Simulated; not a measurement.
# Structure of ZrRh

ZrRh (space group Pm3̄m, No. 221), a = 3.254 Å. This is the relaxed structure, by PBEsol.

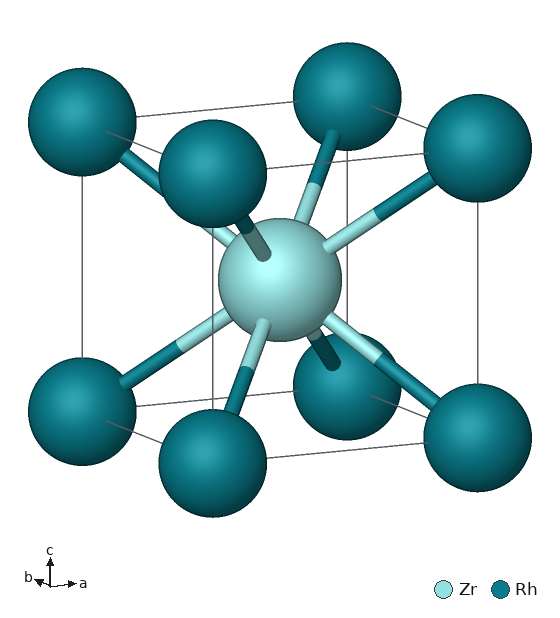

Thin lines mark the conventional cell.

Each Zr has eight Rh and six Zr neighbours, eight at 2.82 Å and six at 3.25 Å. Around each Rh lie eight Zr, at the corners of a regular cube, 2.82 Å away.

The conventional cell holds 1 formula unit in 34.5 Å³, which makes a density of 9.36 g/cm³.

Cost of the run (cell relaxation, PBEsol, ZrRh, 2 atoms, k-mesh 14×14×14, cutoff 420 eV): 5.1 s of wall time on 4 threads of Arm Neoverse V1, shared host.
